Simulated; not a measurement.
Single-point calculation of CH₃AlNS (charge +1)

- system: CH₃AlNS, charge +1
- method: RKS PBE-D4/def2-TZVPP

The geometry comes from this level: PBE0-D4/def2-TZVP.

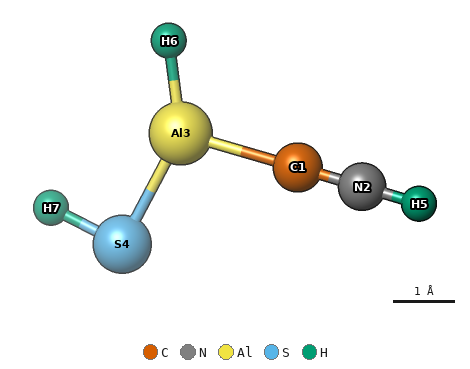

The structure (ball-and-stick view, seen at a tilt; atoms are numbered from 1 in the order of the input). Sticks mark near contacts.

## Key numbers

```tsv
quantity	value
outcome	converged
total energy	−19991.4324 eV
mean-field energy	−19991.3125 eV
dispersion energy	−0.1199 eV
SCF solution under orbital rotations	stable
hardware	2 threads of Arm Neoverse V2, 23 GiB of memory available, shared host
wall time	1.7 s (CPU time 3.3 s)
peak memory	0.18 GiB
```

## Input
```yaml
crystal:
  periodic: [false, false, false]
  atoms:
    - {symbol: C, position_ang: [-0.140005, -0.772416, -0.697566]}
    - {symbol: N, position_ang: [-0.418842, -1.840483, -0.990020]}
    - {symbol: Al, position_ang: [0.365210, 1.162555, -0.154324]}
    - {symbol: S, position_ang: [0.367458, 1.116744, 1.974239]}
    - {symbol: H, position_ang: [-0.665296, -2.784489, -1.246737]}
    - {symbol: H, position_ang: [0.592149, 2.069881, -1.396300]}
    - {symbol: H, position_ang: [0.705577, 2.418766, 2.076280]}
basis:
  gaussian: {orbitals: def2-TZVPP}
total_charge: 1
hamiltonian: {xc: pbe, dispersion: d4}
```

Command:
```bash
dft run in.yaml --threads 2 --pin off --events-out ev --progress --plain --max-ram 4352MiB
```

## Output
```
Functional definition: PBE
  name "PBE"
  cite "Perdew, Burke & Ernzerhof, Phys. Rev. Lett. 77, 3865 (1996) doi:10.1103/PhysRevLett.77.3865"
  parent pbe
  parameter kappa = 0.804
  parameter beta = 0.06672455060314922
  exchange = pbe_x(kappa = kappa, mu = beta*pi^2/3)
  correlation = pbe_c(beta = beta)
1065 factors; their error is unknown
mean field evaluation 1: about -19980.7623 eV, gradient 7.2e1 eV
mean field evaluation 2: about -19957.1630 eV, gradient 1.2e2 eV
mean field evaluation 4: about -19991.1160 eV, gradient 9.1e0 eV
mean field evaluation 8: about -19991.3236 eV, gradient 1.3e-1 eV
mean field evaluation 16: about -19991.3124 eV, gradient 3.2e-4 eV
mean field -19991.31242410 eV, -734.6671809875 hartree, gradient 6.1e-5 eV, S^2 0.000000; 0 other end points of the search recorded, 0 dependent functions left out
reference -19991.31246495 eV, -734.6671824888 hartree; 22, 22 occupied and 166, 166 virtual orbitals, 1065 factors
Total energy: -19991.43239173 eV, -734.6715897167 hartree
```
